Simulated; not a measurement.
# SnS (Pnma): zone-centre modes under pressure

Wanted: Grüneisen parameters and pressure coefficients of the modes of SnS (Pnma).

Method: DFT PBEsol+D3(BJ), scalar-relativistic, plane waves, PAW; PAW set soft_1.

## 1. Set-up

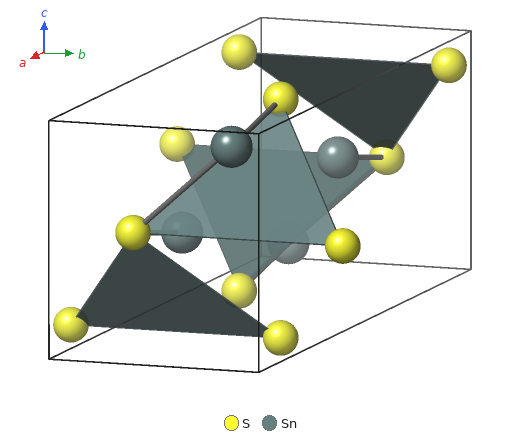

Start, viewed slightly off an axis; sulfur yellow, tin teal. Some periodic images of atoms are drawn too.

Coordinates:

```cif
data_structure
_symmetry_space_group_name_H-M 'Pnma'
_symmetry_Int_Tables_number 62
_cell_length_a 11.2000
_cell_length_b 3.9870
_cell_length_c 4.3340
_cell_angle_alpha 90.000
_cell_angle_beta 90.000
_cell_angle_gamma 90.000
_cell_volume 193.53
loop_
_atom_site_label
_atom_site_type_symbol
_atom_site_symmetry_multiplicity
_atom_site_Wyckoff_symbol
_atom_site_fract_x
_atom_site_fract_y
_atom_site_fract_z
_atom_site_occupancy
S1 S 4 c 0.85080 0.25000 0.47930 1
Sn1 Sn 4 c 0.11940 0.25000 0.11980 1
```

## 2. Relaxation

The cell and atoms are relaxed, since residual forces and stress would shift the frequencies.

input.yaml

```yaml
crystal:
  lattice:
    - [11.2, 0.0, 0.0]
    - [0.0, 3.987, 0.0]
    - [0.0, 0.0, 4.334]
  atoms:
    - { symbol: S, position: [0.8508, 0.25, 0.4793] }
    - { symbol: S, position: [0.6492, 0.75, 0.9793] }
    - { symbol: S, position: [0.3508, 0.25, 0.0207] }
    - { symbol: S, position: [0.1492, 0.75, 0.5207] }
    - { symbol: Sn, position: [0.1194, 0.25, 0.1198] }
    - { symbol: Sn, position: [0.3806, 0.75, 0.6198] }
    - { symbol: Sn, position: [0.6194, 0.25, 0.3802] }
    - { symbol: Sn, position: [0.8806, 0.75, 0.8802] }
kpoints:
  mp_grid: { grid: [2, 6, 6] }
hamiltonian:
  xc: pbesol
  dispersion: d3bj
  pseudopotentials: { kind: paw, paw: { folder: soft_1 }, xc_functional: pbe }
scf:
  occupations: { method: gaussian, width: 0.02 }
output:
  forces: true
  stress: true
  eigenvalues: true
  write_density: true
  write_potential: true
  elf: true
  volumetric_format: npy
relax:
  adjacent_minimum: "off"
  f_tol: 0.005
  max_steps: 80
  cell: { stress_tol: 0.05 }
```

Launch:

```
$ dft run input.yaml --threads 4 --pin off --max-ram 16384MiB --backend cpu --events-out ev --progress --plain --runs-dir out
```

Numbers of over 12 decimals in the logs are rounded to 6 here.

What it wrote:

```text
Engine: dft, x86_64-unknown-linux-gnu
Pseudopotentials: kind: paw
Pseudopotential: S, paw, valence charge 6, recommended cutoff 420 eV (normal), soft_1/S.paw
Pseudopotential: Sn, paw, valence charge 14, recommended cutoff 420 eV (normal), soft_1/Sn.paw
Functional definition: PBEsol
  exchange = pbesol_x
  correlation = pbesol_c
Crystal: 8 atoms, lattice volume = 193.532 Å³
Basis set: ecut = 420 eV, 3783 PW (Γ), exchange–correlation on 150×54×60 points (8 copies of the dense FFT grid, shifted against one another)
Bands: 48, of which v1, the nominal top of the filled ones, is band 40 counted from 1 (39 counted from 0)
Symmetry: 8 space group operations
Space group: Pnma (ITA 62), of the structure as read, at distance tolerance 5.8e-5 Å
k-points: 32 of 72
Non-local potential: S, projectors of the file, l = 0: 2, l = 1: 2, l = 2: 1
Non-local potential: Sn, projectors of the file, l = 0: 2, l = 1: 2, l = 2: 2, l = 3: 1
PAW form: soft (Blöchl's): semilocal exchange-correlation on the pseudo side does not see the compensation charge
PAW frozen core: S, regenerated for the run's functional, and the local potential with it (the file was generated under x = pbe(κ = 0.804, μ = 0.219515), c = pbe(β = 0.066725))
PAW frozen core: Sn, regenerated for the run's functional, and the local potential with it (the file was generated under x = pbe(κ = 0.804, μ = 0.219515), c = pbe(β = 0.066725))
PAW one-centre angular grid: S, 110 points (default); XC on 64 Gauss nodes
PAW one-centre angular grid: Sn, 590 points (default); XC on 64 Gauss nodes
Initial density: superposition of atomic densities (chi_scale 0.1, normalization cell, long waves kept (reshape's long-wave potential 0.02 eV rms))
Initial wavefunctions: pseudopotential atomic-orbital guess
Functional: x = pbesol(κ = 0.804, μ = 0.123457), c = pbesol(β = 0.046)
SCF iter   1: F=—  HF=-27345.509414 eV  |F-HF|=—  |Δ(HF+E_count)|=         —  Δρ=2.20e-2  dr2=1.04e0  ethr=3.10e-3  ⟨swp⟩=7.6  Hψ=6548  notcnv=0
preconditioner: auto → Resta (q_TF=auto, 2.355 Å⁻¹)  ε∞=3.2  [insulator: Δε(μ)=0.822 eV  Ē_g=16.268 eV  σ=0.020 eV  W_gap=1.00  n_scr=48 (ndim 8)  ℏωp=23.9 eV  f_vac=0.000  D(μ)=0.00/eV (n_scr^D=0)  ε∞_Penn≈3.2]
SCF iter   2: F=—  HF=-27345.297646 eV  |F-HF|=—  |Δ(HF+E_count)|=   2.12e-1  Δρ=1.15e-2  dr2=2.31e-1  ethr=1.30e-3  ⟨swp⟩=3.3  Hψ=3135  notcnv=0  defer=94
SCF iter   3: F=—  HF=-27345.264996 eV  |F-HF|=—  |Δ(HF+E_count)|=   3.26e-2  Δρ=2.42e-3  dr2=1.05e-2  ethr=2.89e-4  ⟨swp⟩=3.1  Hψ=2616  notcnv=0  defer=94
SCF iter   4: F=—  HF=-27345.265616 eV  |F-HF|=—  |Δ(HF+E_count)|=   6.20e-4  Δρ=3.88e-4  dr2=2.75e-4  ethr=1.31e-5  ⟨swp⟩=2.8  Hψ=2569  notcnv=0  defer=94
SCF iter   5: F=—  HF=-27345.265789 eV  |F-HF|=—  |Δ(HF+E_count)|=   1.72e-4  Δρ=1.23e-4  dr2=3.01e-5  ethr=3.43e-7  ⟨swp⟩=2.6  Hψ=2459  notcnv=0  defer=94
SCF iter   6: F=—  HF=-27345.265777 eV  |F-HF|=—  |Δ(HF+E_count)|=   1.20e-5  Δρ=3.00e-5  dr2=2.92e-6  ethr=3.76e-8  ⟨swp⟩=2.6  Hψ=2542  notcnv=0  defer=94
SCF iter   7: F=—  HF=-27345.265776 eV  |F-HF|=—  |Δ(HF+E_count)|=   1.70e-7  Δρ=7.75e-6  dr2=1.67e-7  ethr=3.65e-9  ⟨swp⟩=3.0  Hψ=2904  notcnv=0  defer=94
SCF iter   8: F=-27345.265776 eV  HF=-27345.265776 eV  |F-HF|=3.33e-9  |Δ(HF+E_count)|=   3.76e-8  Δρ=2.77e-6  dr2=1.50e-8  ethr=1.25e-10  ⟨swp⟩=17.6  Hψ=12716  notcnv=0
SCF 1 converged in 8 iterations: F = -27345.265776 eV  dr2 = 1.50e-8
  greatest PAW one-centre occupation: 0.992 electrons in one spin orbital (limit 2), on the Sn atom at site 6 (counted from 0), in its partial waves of l = 2
relax step   1: F+E_penalty+E_count = -27345.26577650 eV  Δ(F+E_penalty+E_count) = +0.000e0 eV  max|allowed force component| = 4.685e-2 eV/Å  Δτ_max = 0.0000 Å  P = -2.830 GPa  Ω = 193.532 Å³  (8 SCF iters, dr2 threshold 1.00e-7 eV, accepted)
Crystal: 8 atoms, lattice volume = 169.227 Å³
Basis set: ecut = 420 eV, 3303 PW (Γ), exchange–correlation on 150×54×60 points (8 copies of the dense FFT grid, shifted against one another)
Initial density: handed on by an earlier stage of this run
Initial wavefunctions: those handed on with the density
iter 1 solved again at ethr=7.51e-5 eV; its pass at ethr=3.10e-3 eV (dr2=6.00e-2 eV) is discarded
SCF iter   1: F=—  HF=-27345.341637 eV  |F-HF|=—  |Δ(HF+E_count)|=         —  Δρ=4.51e-3  dr2=6.32e-2  ethr=7.51e-5  ⟨swp⟩=2.8  Hψ=9313  notcnv=0
preconditioner: auto → Resta (q_TF=auto, 2.408 Å⁻¹)  ε∞=3.4  [insulator: Δε(μ)=0.238 eV  Ē_g=16.456 eV  σ=0.020 eV  W_gap=1.00  n_scr=44 (ndim 8)  ℏωp=25.5 eV  f_vac=0.000  D(μ)=0.00/eV (n_scr^D=0)  ε∞_Penn≈3.4]
SCF iter   2: F=—  HF=-27345.329318 eV  |F-HF|=—  |Δ(HF+E_count)|=   1.23e-2  Δρ=2.39e-3  dr2=1.15e-2  ethr=7.51e-5  ⟨swp⟩=3.3  Hψ=2361  notcnv=0
SCF iter   3: F=—  HF=-27345.327897 eV  |F-HF|=—  |Δ(HF+E_count)|=   1.42e-3  Δρ=5.98e-4  dr2=5.39e-4  ethr=1.44e-5  ⟨swp⟩=2.7  Hψ=2640  notcnv=0
SCF iter   4: F=—  HF=-27345.327927 eV  |F-HF|=—  |Δ(HF+E_count)|=   2.98e-5  Δρ=1.58e-4  dr2=7.05e-5  ethr=6.74e-7  ⟨swp⟩=2.5  Hψ=2881  notcnv=0
SCF iter   5: F=—  HF=-27345.327914 eV  |F-HF|=—  |Δ(HF+E_count)|=   1.29e-5  Δρ=4.68e-5  dr2=3.42e-6  ethr=8.81e-8  ⟨swp⟩=2.9  Hψ=2934  notcnv=0
SCF iter   6: F=-27345.327914 eV  HF=-27345.327915 eV  |F-HF|=5.13e-7  |Δ(HF+E_count)|=   1.02e-6  Δρ=1.40e-5  dr2=7.25e-7  ethr=1.00e-9  ⟨swp⟩=15.3  Hψ=15189  notcnv=0
SCF 2 converged in 6 iterations: F = -27345.327914 eV  dr2 = 7.25e-7
  Residual-converged pass: ⟨swp⟩=1.1  Hψ=1673  notcnv=0  max |occ|·‖R‖ = 7.0e-9 eV (tolerance 1.0e-8 eV)  dr2=7.25e-7  dr2_onsite=6.13e-8  max |Δocc| = 5.0e-27
  greatest PAW one-centre occupation: 0.992 electrons in one spin orbital (limit 2), on the Sn atom at site 7 (counted from 0), in its partial waves of l = 2
relax step   2: F+E_penalty+E_count = -27345.32791426 eV  Δ(F+E_penalty+E_count) = -6.214e-2 eV  max|allowed force component| = 1.425e-1 eV/Å  Δτ_max = 0.1006 Å  P = +3.090 GPa  Ω = 169.227 Å³  energy of the carried Pulay correction = +2.675e-3 eV  (6 SCF iters, dr2 threshold 8.00e-7 eV, accepted)
Crystal: 8 atoms, lattice volume = 180.909 Å³
Basis set: ecut = 420 eV, 3543 PW (Γ), exchange–correlation on 150×54×60 points (8 copies of the dense FFT grid, shifted against one another)
iter 1 solved again at ethr=3.27e-5 eV; its pass at ethr=3.10e-3 eV (dr2=2.62e-2 eV) is discarded
SCF iter   1: F=—  HF=-27345.427840 eV  |F-HF|=—  |Δ(HF+E_count)|=         —  Δρ=2.65e-3  dr2=2.61e-2  ethr=3.27e-5  ⟨swp⟩=2.8  Hψ=8684  notcnv=0
preconditioner: auto → Resta (q_TF=auto, 2.381 Å⁻¹)  ε∞=3.3  [insulator: Δε(μ)=0.585 eV  Ē_g=16.327 eV  σ=0.020 eV  W_gap=1.00  n_scr=48 (ndim 8)  ℏωp=24.7 eV  f_vac=0.000  D(μ)=0.00/eV (n_scr^D=0)  ε∞_Penn≈3.3]
SCF iter   2: F=—  HF=-27345.423011 eV  |F-HF|=—  |Δ(HF+E_count)|=   4.83e-3  Δρ=1.35e-3  dr2=4.02e-3  ethr=3.26e-5  ⟨swp⟩=3.3  Hψ=2534  notcnv=0
SCF iter   3: F=—  HF=-27345.422708 eV  |F-HF|=—  |Δ(HF+E_count)|=   3.03e-4  Δρ=4.31e-4  dr2=3.20e-4  ethr=5.02e-6  ⟨swp⟩=2.4  Hψ=2338  notcnv=0
SCF iter   4: F=—  HF=-27345.422717 eV  |F-HF|=—  |Δ(HF+E_count)|=   9.06e-6  Δρ=1.06e-4  dr2=2.93e-5  ethr=4.01e-7  ⟨swp⟩=2.9  Hψ=2864  notcnv=0
SCF iter   5: F=—  HF=-27345.422711 eV  |F-HF|=—  |Δ(HF+E_count)|=   5.74e-6  Δρ=3.38e-5  dr2=1.83e-6  ethr=3.66e-8  ⟨swp⟩=2.1  Hψ=2194  notcnv=0
SCF iter   6: F=-27345.422711 eV  HF=-27345.422712 eV  |F-HF|=1.58e-7  |Δ(HF+E_count)|=   6.44e-7  Δρ=8.48e-6  dr2=2.61e-7  ethr=1.00e-9  ⟨swp⟩=14.1  Hψ=13596  notcnv=0
the search or the solves at the SCF's close seem to have found levels that the self-consistency loop had missed (the run counts 1). By its estimate they hold under 1e-12 electrons; where the run keeps them, the occupations were computed again with them
SCF 3 converged in 6 iterations: F = -27345.422711 eV  dr2 = 2.61e-7
  Residual-converged pass: ⟨swp⟩=1.2  Hψ=1669  notcnv=0  max |occ|·‖R‖ = 7.1e-9 eV (tolerance 1.0e-8 eV)  dr2=2.61e-7  dr2_onsite=2.13e-8  max |Δocc| = 6.9e-104
relax step   3: F+E_penalty+E_count = -27345.42271135 eV  Δ(F+E_penalty+E_count) = -9.480e-2 eV  max|allowed force component| = 5.412e-2 eV/Å  Δτ_max = 0.0544 Å  P = -0.424 GPa  Ω = 180.909 Å³  energy of the carried Pulay correction = +1.346e-3 eV  (6 SCF iters, dr2 threshold 8.00e-7 eV, accepted)
[...]
relax step   4: F+E_penalty+E_count = -27345.40610571 eV  Δ(F+E_penalty+E_count) = +1.661e-2 eV  max|allowed force component| = 1.546e-1 eV/Å  Δτ_max = 0.1071 Å  P = -1.114 GPa  Ω = 179.612 Å³  energy of the carried Pulay correction = +1.489e-3 eV  (5 SCF iters, dr2 threshold 7.75e-7 eV, rejected (line search))
[...]
relax step   5: F+E_penalty+E_count = -27345.43411962 eV  Δ(F+E_penalty+E_count) = -1.141e-2 eV  max|allowed force component| = 3.163e-2 eV/Å  Δτ_max = 0.0521 Å  P = -0.180 GPa  Ω = 178.472 Å³  energy of the carried Pulay correction = +1.616e-3 eV  (8 SCF iters, accepted)
[...]
relax step   6: F+E_penalty+E_count = -27345.43551146 eV  Δ(F+E_penalty+E_count) = -1.392e-3 eV  max|allowed force component| = 1.611e-2 eV/Å  Δτ_max = 0.0252 Å  P = +0.025 GPa  Ω = 177.734 Å³  energy of the carried Pulay correction = +1.699e-3 eV  (4 SCF iters, dr2 threshold 5.30e-7 eV, accepted)
[...]
relax step   7: F+E_penalty+E_count = -27345.43629975 eV  Δ(F+E_penalty+E_count) = -7.883e-4 eV  max|allowed force component| = 4.283e-3 eV/Å  Δτ_max = 0.0063 Å  P = -0.014 GPa  Ω = 177.817 Å³  energy of the carried Pulay correction = +1.689e-3 eV  (4 SCF iters, dr2 threshold 8.44e-8 eV, accepted)
Initial wavefunctions: pseudopotential atomic-orbital guess (no wavefunctions were taken with the density)
iter 1 solved again at ethr=9.70e-7 eV; its pass at ethr=3.10e-3 eV (dr2=7.76e-4 eV) is discarded
SCF iter   1: F=—  HF=-27345.434881 eV  |F-HF|=—  |Δ(HF+E_count)|=         —  Δρ=8.49e-5  dr2=3.93e-6  ethr=9.70e-7  ⟨swp⟩=4.4  Hψ=11263  notcnv=0
preconditioner: auto → Resta (q_TF=auto, 2.388 Å⁻¹)  ε∞=3.3  [insulator: Δε(μ)=0.423 eV  Ē_g=16.337 eV  σ=0.020 eV  W_gap=1.00  n_scr=48 (ndim 8)  ℏωp=24.9 eV  f_vac=0.000  D(μ)=0.00/eV (n_scr^D=0)  ε∞_Penn≈3.3]
SCF iter   2: F=—  HF=-27345.434887 eV  |F-HF|=—  |Δ(HF+E_count)|=   5.97e-6  Δρ=4.01e-5  dr2=6.09e-7  ethr=4.92e-9  ⟨swp⟩=2.3  Hψ=2862  notcnv=0
SCF iter   3: F=—  HF=-27345.434887 eV  |F-HF|=—  |Δ(HF+E_count)|=   5.71e-7  Δρ=8.41e-6  dr2=3.08e-8  ethr=7.62e-10  ⟨swp⟩=2.4  Hψ=2905  notcnv=0
SCF iter   4: F=—  HF=-27345.434887 eV  |F-HF|=—  |Δ(HF+E_count)|=   2.51e-8  Δρ=9.56e-7  dr2=1.10e-9  ethr=3.85e-11  ⟨swp⟩=2.7  Hψ=2842  notcnv=0
SCF iter   5: F=—  HF=-27345.434887 eV  |F-HF|=—  |Δ(HF+E_count)|=  2.98e-10  Δρ=2.01e-7  dr2=8.08e-11  ethr=1.00e-12  ⟨swp⟩=8.3  Hψ=8509  notcnv=0
SCF iter   6: F=-27345.434887 eV  HF=-27345.434887 eV  |F-HF|=1.46e-11  |Δ(HF+E_count)|=  1.82e-11  Δρ=4.20e-8  dr2=2.79e-12  ethr=1.00e-12  ⟨swp⟩=7.0  Hψ=7772  notcnv=0
SCF 8 converged in 6 iterations: F = -27345.434887 eV  dr2 = 2.79e-12
relax step   8: F+E_penalty+E_count = -27345.43488743 eV  Δ(F+E_penalty+E_count) = +1.412e-3 eV  max|allowed force component| = 4.084e-3 eV/Å  Δτ_max = 0.0000 Å  P = -0.018 GPa  Ω = 177.817 Å³  stress off target by 2.83e-2 GPa  SCF on the basis re-selected at this cell (its energy is not comparable with the rows above)  (6 SCF iters)
basis re-selected at this cell: Δ(F+E_penalty+E_count) = +1.412e-3 eV, ΔP = -0.004 GPa vs the last step (what re-selecting the basis moved, of the pressure what is left beyond the Pulay correction that the steps carried, after the strain that the cell walked since its last selection, with what the two solves' SCF thresholds leave and, on support functions, any second-order correction that the steps lacked; it is no m [...]
SCF converged after 6 iterations
Free energy (F): -27345.434887 eV
Harris-Foulkes:  -27345.434887 eV  (|F-HF|=1.46e-11)
Internal energy: -27345.434887 eV  (E = F + TS)
E sigma→0 (E₀):  -27345.434887 eV
Fermi energy:    9.755291 eV
--- Per-component energies (eV) ---
  E_band       = -321.955855
  E_kinetic    = 1093.159777
  E_local      = -4647.955185  (includes V_loc(G=0)·N_el)
  E_nonlocal   = 728.323543
  E_hartree    = 2242.609931
  E_xc         = -853.613202
  E_vxc        = -655.004232  (∫ρ·V_xc dr)
  E_paw        = -19548.368197  (= ΣΔE_a)
  E_vpaw       = -1325.700771  (= ΣTr[D̂ρ^β])
  E_aug_tail   = 0.001162  (compensation charges beyond the density's cutoff)
  E_ewald      = -6358.308397
  E_disp       = -2.671474  (pairwise vdW)
  E_core_change = 1.387156  (= ΣΔE_core)
  E_smearing   = -0.000000  (= −TS)
  E_closure    = 0.000000  (closes the sum)
  Σ components = -27345.434887   (vs F -27345.434887, Δ=0.00e0)
--- Forces (eV/Å), atoms counted from 1 ---
  atom   1  S      0.00032012    -0.00000000     0.00099083
  atom   2  S     -0.00032012    -0.00000000     0.00099083
  atom   3  S      0.00032012     0.00000000    -0.00099083
  atom   4  S     -0.00032012     0.00000000    -0.00099083
  atom   5  Sn     0.00408410    -0.00000000     0.00040470
  atom   6  Sn    -0.00408410    -0.00000000     0.00040470
  atom   7  Sn     0.00408410     0.00000000    -0.00040470
  atom   8  Sn    -0.00408410     0.00000000    -0.00040470
  max |Σ_I F_I| component: 6.51e-19 eV/Å
--- Stress (GPa, compression-positive) ---
       -0.024300       0.000000      -0.000000
        0.000000      -0.028341      -0.000000
       -0.000000      -0.000000      -0.000379
  P = ⅓ Tr σ = -0.0177 GPa (-0.177 kbar)
--- Band table (eV; the first three rows and the last of 32) ---
  k-point 0: bands = [... 36 lower, 7.3238, 8.0249, 8.6076, 8.7003, 9.9667, 12.4446, 12.5260, 12.7577, ... 4 higher]
  k-point 1: bands = [... 36 lower, 7.5901, 8.3203, 8.6677, 8.7235, 10.1344, 11.6092, 12.3146, 12.6998, ... 4 higher]
  k-point 2: bands = [... 36 lower, 7.9538, 8.7101, 9.0676, 9.4431, 10.4116, 10.9423, 11.1346, 11.1695, ... 4 higher]
  k-point 31: bands = [... 36 lower, 7.5498, 7.5498, 7.5498, 7.5498, 11.8868, 11.8868, 11.8868, 11.8868, ... 4 higher]
--- Relaxed structure (7 steps of the walk, 6 accepted, 1 SCFs on fresh bases) ---
  F+E_penalty+E_count = -27345.43488743 eV   max|allowed force component| = 4.084e-3 eV/Å   (the final SCF, on the basis selected at the relaxed cell)
  cell:  # Å, volume = 177.8175 Å³
    - [10.939741, 0.0, 0.0]
    - [0.0, 3.957157, 0.0]
    - [0.0, 0.0, 4.107562]
  atoms:
    - { symbol: S, position: [0.854384, 0.25, 0.478117] }
    - { symbol: S, position: [0.645616, 0.750000, 0.978117] }
    - { symbol: S, position: [0.354384, 0.25, 0.021883] }
    - { symbol: S, position: [0.145616, 0.750000, 0.521883] }
    - { symbol: Sn, position: [0.117306, 0.25, 0.091285] }
    - { symbol: Sn, position: [0.382694, 0.750000, 0.591285] }
    - { symbol: Sn, position: [0.617306, 0.25, 0.408715] }
    - { symbol: Sn, position: [0.882694, 0.750000, 0.908715] }
```

It took 13 s on 4 threads of AMD EPYC 9R45, shared host; peak memory 0.72 GiB.

Step by step:

| step | energy less that of the first step (eV) | largest force component (eV/Å) | pressure (GPa) | volume (Å³) |
| --- | --- | --- | --- | --- |
| 1 | 0.0000 | 0.0469 | -2.83 | 193.53 |
| 2 | -0.0621 | 0.1425 | 3.09 | 169.23 |
| 3 | -0.1569 | 0.0541 | -0.42 | 180.91 |
| 4 | -0.1403 | 0.1546 | -1.11 | 179.61 |
| 5 | -0.1683 | 0.0316 | -0.18 | 178.47 |
| 6 | -0.1697 | 0.0161 | 0.02 | 177.73 |
| 7 | -0.1705 | 0.0043 | -0.01 | 177.82 |
| 8* | -0.1691 | 0.0041 | -0.02 | 177.82 |

Relaxation steps marked * repeat the geometry before them on a plane-wave basis chosen anew for their cell, so energy and pressure can jump there. Relaxation step 4 was tried and not accepted.

The run keeps the 8 symmetry operations that it works with, so distortions that break them were not tested.

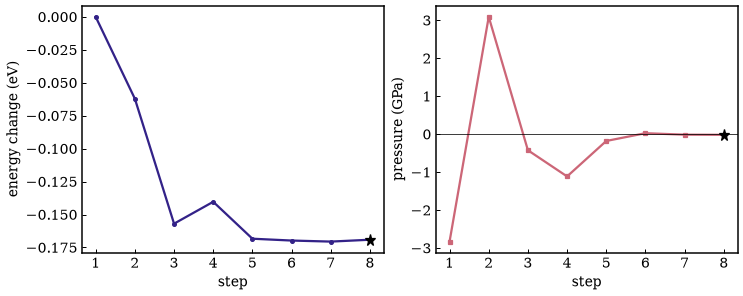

Energy and pressure along the relaxation. Stars mark steps on a basis chosen anew.

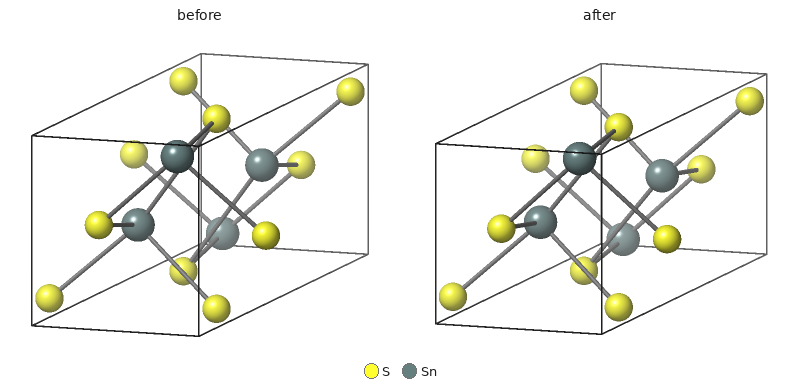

The structure before and after the relaxation, drawn at the same scale.

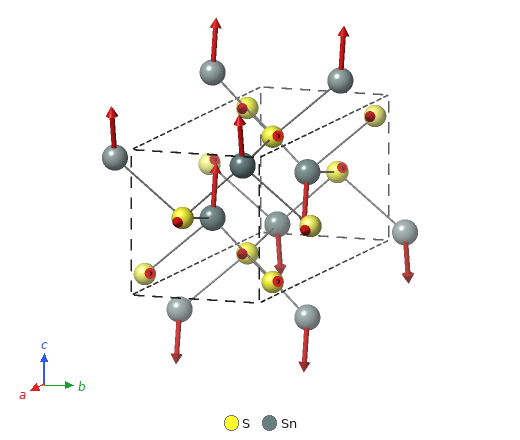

Displacements in the relaxation, exaggerated, measured against the changing cell; the longest in the cell stands for 0.12 Å. Some periodic images of atoms are drawn too.

| conventional cell, symmetrised | before | after | change |
| --- | --- | --- | --- |
| a (Å) | 11.200 | 10.940 | -2.3 % |
| b (Å) | 3.987 | 3.957 | -0.7 % |
| c (Å) | 4.334 | 4.108 | -5.2 % |
| volume (Å³/atom) | 24.19 | 22.23 | -8.1 % |

The atoms that moved most (Å, as changes of fractional coordinates times the final cell):

| atom | dx | dy | dz | length |
| --- | --- | --- | --- | --- |
| Sn8 | 0.023 | 0.000 | 0.117 | 0.119 |
| Sn5 | -0.023 | 0.000 | -0.117 | 0.119 |
| Sn6 | 0.023 | 0.000 | -0.117 | 0.119 |
| Sn7 | -0.023 | 0.000 | 0.117 | 0.119 |
| S1 | 0.039 | 0.000 | -0.005 | 0.040 |
| S2 | -0.039 | 0.000 | -0.005 | 0.040 |
| S4 | -0.039 | 0.000 | 0.005 | 0.040 |
| S3 | 0.039 | 0.000 | 0.005 | 0.040 |

This step gave:

| Property | Result |
| --- | --- |
| pressure | -0.01767 GPa |
| gap on the k-mesh | 0.4234 eV |
| volume per atom | 22.23 Å³ |

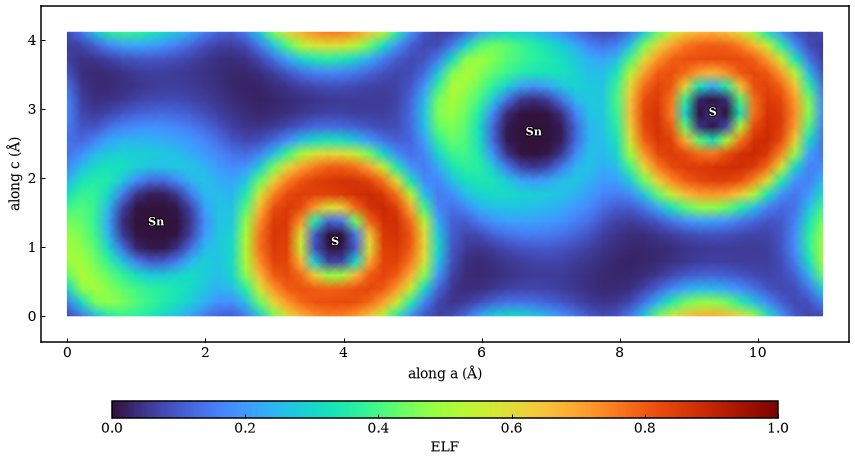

ELF in the ac plane at fractional y = 0.250, with atoms of S and Sn within 0.2 Å of it. It is the smooth field of the valence electrons, not physical close to the nuclei. The map starts off the cell's origin, so that atoms lie inside it.

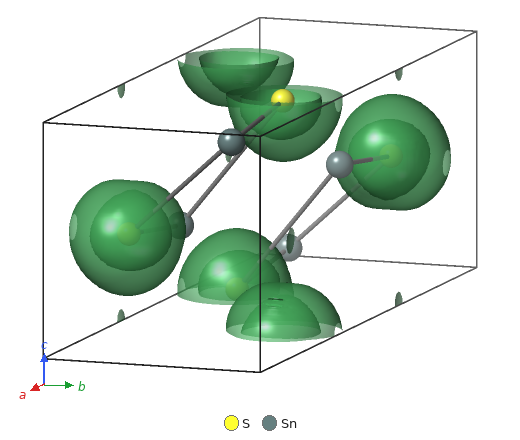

Surface of ELF = 0.81.

(Part 1 of 4 ends here.)

[Logs are printed without paths, hosts, clocks, repeated set-up lines and the standing remarks that a program may print on its own settings, such as how far it seeks lower states.]

[Hosts, paths, dates, database ids (printed as entryN), source tags and the programs' standing remarks are cut or masked in the printed files.]
